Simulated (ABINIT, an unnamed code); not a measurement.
# Rb (Im-3m): electron-phonon coupling

Wanted: the coupling constant λ of Rb (Im-3m) at ambient pressure.

Program: ABINIT 10.8.3. Level of theory: DFT PBE, scalar-relativistic, plane waves, PseudoDojo norm-conserving pseudopotentials. Results are calculated unless marked as measured.

The database entry behind the starting cell lists a temperature near 78 K, so it need not match the best structure at ambient conditions.

### 1. The starting structure

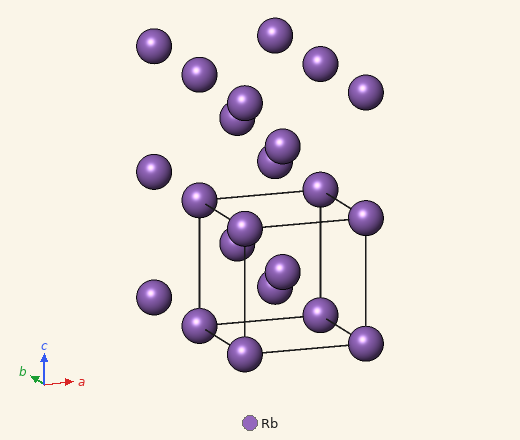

The starting structure, seen slightly off an axis (rubidium purple). 1×2×2 cells are drawn. This picture shows the conventional cell, with its axes. Some periodic images of atoms are drawn too.

Structure file:

```cif
data_structure
_symmetry_space_group_name_H-M 'P 1'
_symmetry_Int_Tables_number 1
_cell_length_a 4.9025
_cell_length_b 4.9025
_cell_length_c 4.9025
_cell_angle_alpha 109.471
_cell_angle_beta 109.471
_cell_angle_gamma 109.471
_cell_volume 90.70
loop_
_atom_site_label
_atom_site_type_symbol
_atom_site_fract_x
_atom_site_fract_y
_atom_site_fract_z
_atom_site_occupancy
Rb1 Rb 0.00000 0.00000 0.00000 1
```

### 2. Relaxation

The harmonic expansion needs vanishing forces, and a free crystal bears no stress, so cell and atoms are brought to rest. Stress is more sensitive to the basis than forces are: the last 3 Ha under the cutoff are smoothed with ecutsm, and the cutoff is raised above that of the later runs.

The starting cell comes from a relaxation made beforehand in the unnamed code (PBE, PseudoDojo NC).

File relax.abi:

```
# relaxation
ionmov 2
optcell 2
dilatmx 1.08
ntime 40
tolmxf 1.0d-05
tolvrs 1.0d-14
prtwf 0
prtden 0
chksymtnons 0

# basis, mesh and filling
ecut 26.0
ecutsm 3.0
ngkpt 8 8 8
nshiftk 1
shiftk 0.0 0.0 0.0
istwfk *1
occopt 7
tsmear 0.01
nband 10
nstep 100
diemac 1000000.0
prtebands 0
prtgsr 0

# cell and atoms
acell 3*1.0 Angstrom
rprim 
    -2.830454806 2.830454806 2.830454806
    2.830454806 -2.830454806 2.830454806
    2.830454806 2.830454806 -2.830454806
ntypat 1
znucl 37
natom 1
typat 1
xred 
    0.0 0.0 0.0
pp_dirpath "./pseudo"
pseudos "Rb.upf"
```

Started as:

```console
OMP_NUM_THREADS=1 mpirun -n 4 abinit relax.abi > relax.log
```

Numbers of over 12 decimals in the logs are rounded to 6 here.

relax.abo, the main output file:

```text
[banners, grids, parts of the stress and lines that vanish by symmetry left out]
- input  file    -> relax.abi
- output file    -> relax.abo
- root for input  files -> relaxi
[...]
Symmetries : space group Im -3 m (#229); Bravais cI (body-center cubic)
[...]
mpw =        4906          nfft =      110592          nkpt =          29
[...]
== DATASET  1 ==================================================================
[...]
cutoff_energies: {ecut:  26.0, pawecutdg:  -1.0, }
[...]
ETOT  1  -26.998694399235    -2.700E+01 2.037E-02 1.369E+00
 ETOT  2  -27.004103933539    -5.410E-03 4.749E-04 1.954E-01
 ETOT  3  -27.004118796045    -1.486E-05 7.283E-04 1.077E-02
 ETOT  4  -27.004119763091    -9.670E-07 9.353E-05 1.351E-03
 ETOT  5  -27.004119801008    -3.792E-08 7.648E-05 1.553E-04
[...]
At SCF step   11       vres2   =  1.07E-15 < tolvrs=  1.00E-14 =>converged.
[...]
sigma(1 1)= -7.90476737E-07  sigma(3 2)=  0.00000000E+00
  sigma(2 2)= -7.90476737E-07  sigma(3 1)=  0.00000000E+00
  sigma(3 3)= -7.90476737E-07  sigma(2 1)=  0.00000000E+00
[...]
convergence: {deltae:  1.847E-13, res2:  1.071E-15, residm:  9.185E-07, diffor: null, }
etotal    :  -2.70041198E+01
[...]
ETOT  1  -27.004119829198    -2.700E+01 3.707E-07 1.604E-04
[...]
At SCF step    8       vres2   =  1.44E-15 < tolvrs=  1.00E-14 =>converged.
[...]
sigma(1 1)= -7.83664686E-07  sigma(3 2)=  0.00000000E+00
  sigma(2 2)= -7.83664686E-07  sigma(3 1)=  0.00000000E+00
  sigma(3 3)= -7.83664686E-07  sigma(2 1)=  0.00000000E+00
[...]
convergence: {deltae:  2.274E-13, res2:  1.440E-15, residm:  5.376E-08, diffor: null, }
etotal    :  -2.70041198E+01
[...]
ETOT  1  -27.003989770650    -2.700E+01 5.181E-06 2.174E+00
[...]
ETOT  9  -27.004121826388     6.750E-13 3.039E-08 2.015E-13
 ETOT 10  -27.004121826388    -3.411E-13 5.571E-08 1.578E-15
 At SCF step   10       vres2   =  1.58E-15 < tolvrs=  1.00E-14 =>converged.
[...]
sigma(1 1)= -6.73532730E-09  sigma(3 2)=  0.00000000E+00
  sigma(2 2)= -6.73532730E-09  sigma(3 1)=  0.00000000E+00
  sigma(3 3)= -6.73532730E-09  sigma(2 1)=  0.00000000E+00
[...]
convergence: {deltae: -3.411E-13, res2:  1.578E-15, residm:  5.571E-08, diffor: null, }
etotal    :  -2.70041218E+01
[...]
At Broyd/MD step   3, gradients are converged :
[...]
sigma(1 1)= -6.73532730E-09  sigma(3 2)=  0.00000000E+00
  sigma(2 2)= -6.73532730E-09  sigma(3 1)=  0.00000000E+00
  sigma(3 3)= -6.73532730E-09  sigma(2 1)=  0.00000000E+00
[...]
- sigma(1 1)= -1.98160170E-04  sigma(3 2)=  0.00000000E+00
- sigma(2 2)= -1.98160170E-04  sigma(3 1)=  0.00000000E+00
- sigma(3 3)= -1.98160170E-04  sigma(2 1)=  0.00000000E+00
[...]
fcart     -0.0000000000E+00 -0.0000000000E+00 -0.0000000000E+00
           strten     -6.7353272954E-09 -6.7353272950E-09 -6.7353272955E-09
================================================================================

[key lines of the parts left out:]
pressure_GPa:   1.9816E-04
Total energy (etotal) [Ha]= -2.70041218263884E+01
```

Run time: 59 s. Hardware: 4 MPI ranks of Arm Neoverse N1, shared host; 3.9 min of CPU time.

The steps of the relaxation:

```tsv
step	energy less that of the first step (eV)	largest force (eV/Å)	volume (Å³)
1	0.0000	0.0000	90.70
2	0.0000	0.0000	90.71
3	-0.0001	0.0000	91.46
```

```tsv
conventional cell, symmetrised	before	after	change
a (Å)	5.661	5.677	+0.3 %
b (Å)	5.661	5.677	+0.3 %
c (Å)	5.661	5.677	+0.3 %
volume (Å³/atom)	90.70	91.46	+0.8 %
```

Final coordinates:

```cif
data_structure
_symmetry_space_group_name_H-M 'P 1'
_symmetry_Int_Tables_number 1
_cell_length_a 4.9161
_cell_length_b 4.9161
_cell_length_c 4.9161
_cell_angle_alpha 109.471
_cell_angle_beta 109.471
_cell_angle_gamma 109.471
_cell_volume 91.46
loop_
_atom_site_label
_atom_site_type_symbol
_atom_site_fract_x
_atom_site_fract_y
_atom_site_fract_z
_atom_site_occupancy
Rb1 Rb 0.00000 0.00000 0.00000 1
```

Numbers from this step:

```yaml
volume_per_atom: 91.46 Å³
pressure: 1.98e-4 GPa
gap_on_the_k_mesh: 0 eV
```

The volume changes by +0.8 % from the cell with which this run began.

### 3. Self-consistent run for the response

First-order wavefunctions inherit every error of the ground state, hence the very tight tolvrs. Occupations are smeared.

File gs.abi:

```
# ground state
tolvrs 1.0d-16
prtden 1
prtwf 1

# basis, mesh and filling
ecut 20.0
ngkpt 8 8 8
nshiftk 1
shiftk 0.0 0.0 0.0
istwfk *1
occopt 7
tsmear 0.01
nband 10
nstep 100
diemac 1000000.0
prtebands 0
prtgsr 0

# cell and atoms
acell 3*1.0 Angstrom
rprim 
    -2.838308012 2.838308012 2.838308012
    2.838308012 -2.838308012 2.838308012
    2.838308012 2.838308012 -2.838308012
ntypat 1
znucl 37
natom 1
typat 1
xred 
    0.0 0.0 0.0
pp_dirpath "./pseudo"
pseudos "Rb.upf"
```

Started as:

```console
OMP_NUM_THREADS=1 mpirun -n 4 abinit gs.abi > gs.log
```

gs.abo, the main output file:

```text
[banners, grids, parts of the stress and lines that vanish by symmetry left out]
- input  file    -> gs.abi
- output file    -> gs.abo
- root for input  files -> gsi
[...]
Symmetries : space group Im -3 m (#229); Bravais cI (body-center cubic)
[...]
mpw =        2659          nfft =       64000          nkpt =          29
[...]
== DATASET  1 ==================================================================
[...]
cutoff_energies: {ecut:  20.0, pawecutdg:  -1.0, }
[...]
ETOT  1  -26.998894767287    -2.700E+01 1.733E-02 1.099E+00
 ETOT  2  -27.003669900614    -4.775E-03 4.865E-04 7.991E-02
 ETOT  3  -27.003676124579    -6.224E-06 2.826E-04 4.870E-03
 ETOT  4  -27.003676363896    -2.393E-07 4.508E-05 8.161E-04
 ETOT  5  -27.003676391168    -2.727E-08 1.106E-05 9.972E-05
[...]
ETOT 11  -27.003676396272    -8.313E-13 3.481E-07 4.212E-16
 ETOT 12  -27.003676396271     8.313E-13 1.516E-07 3.882E-18
 At SCF step   12       vres2   =  3.88E-18 < tolvrs=  1.00E-16 =>converged.
[...]
sigma(1 1)=  7.72971507E-06  sigma(3 2)=  0.00000000E+00
  sigma(2 2)=  7.72971507E-06  sigma(3 1)=  0.00000000E+00
  sigma(3 3)=  7.72971507E-06  sigma(2 1)=  0.00000000E+00
[...]
convergence: {deltae:  8.313E-13, res2:  3.882E-18, residm:  1.516E-07, diffor: null, }
etotal    :  -2.70036764E+01
[...]
sigma(1 1)=  7.72971507E-06  sigma(3 2)=  0.00000000E+00
  sigma(2 2)=  7.72971507E-06  sigma(3 1)=  0.00000000E+00
  sigma(3 3)=  7.72971507E-06  sigma(2 1)=  0.00000000E+00
[...]
- sigma(1 1)=  2.27416069E-01  sigma(3 2)=  0.00000000E+00
- sigma(2 2)=  2.27416069E-01  sigma(3 1)=  0.00000000E+00
- sigma(3 3)=  2.27416069E-01  sigma(2 1)=  0.00000000E+00
[...]
fcart     -0.0000000000E+00 -0.0000000000E+00 -0.0000000000E+00
           strten      7.7297150708E-06  7.7297150708E-06  7.7297150708E-06
================================================================================

[key lines of the parts left out:]
pressure_GPa:  -2.2742E-01
```

The job ended after 17 s (4 MPI ranks).

This step gave:

```
pressure : -0.2274 GPa
```

The cell stands at -0.23 GPa: the relaxation ran with a smoothed and higher cutoff, and the difference is a stress of the finite basis.

(Continued in part 2 of 6.)

[Host names and launcher messages were left out of these logs when they were recorded.]

[Logs are printed without paths, hosts, clocks, repeated set-up lines and the standing remarks that a program may print on its own settings, such as how far it seeks lower states.]

[Hosts, paths, dates, database ids (printed as entryN), source tags and the programs' standing remarks are cut or masked in the printed files.]
